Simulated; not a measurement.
# The band structure of SnPbTeSe by LDA and PBEsol

SnPbTeSe, trigonal, space group R3m (No. 160); a = 4.380 Å and c = 21.444 Å. The same cell and path were run with LDA and PBEsol. Each set has its zero at its own valence-band top.

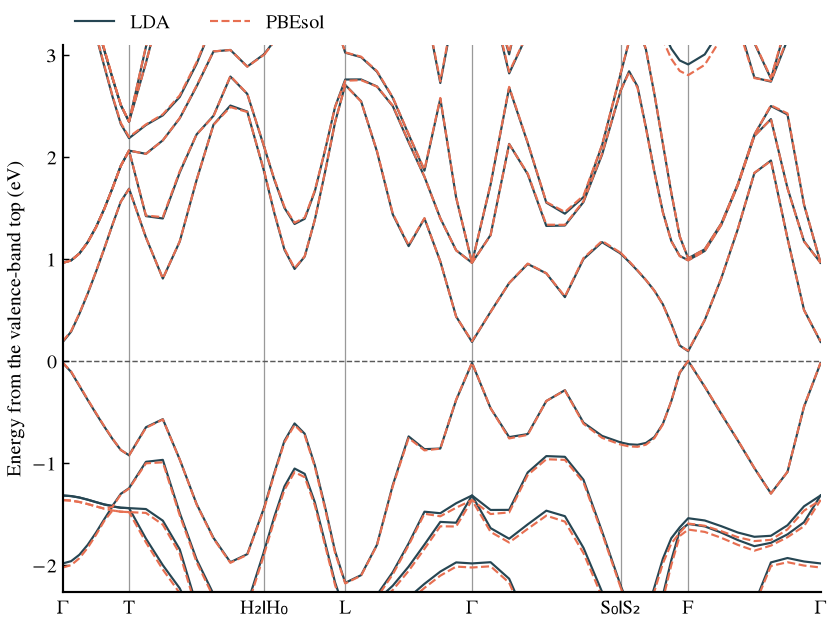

| functional | gap on the path (eV) | smallest vertical gap (eV) | valence top | conduction bottom |
| --- | --- | --- | --- | --- |
| LDA | 0.10 | 0.10 | F | F |
| PBEsol | 0.10 | 0.10 | F | F |

The gaps agree to within 0.01 eV. Both band edges stay at the same points. Spin–orbit coupling is left out; with Pb and Te in the crystal it would split and shift some of these bands, gaps included. Whether SnPbTeSe takes this structure at room conditions isn't tested here.

Values given without a source come from calculations.

What the underlying runs cost (SnTePbSe, 4 atoms, k-mesh 9×9×9, cutoff 420 eV), all on 2 threads of Intel Xeon Platinum 8259CL at 2.50GHz (Skylake/Cascade Lake), shared host:

| run | level | dense mesh | wall time |
| --- | --- | --- | --- |
| cell relaxation | PBEsol | – | 1.9 min |
| SCF, dense-mesh levels and bands, from a saved state | PBEsol | 18×18×18 | 1.7 min |
| SCF | LDA | – | 27 s |
| SCF, dense-mesh levels and bands, from a saved state | LDA | 18×18×18 | 2.1 min |
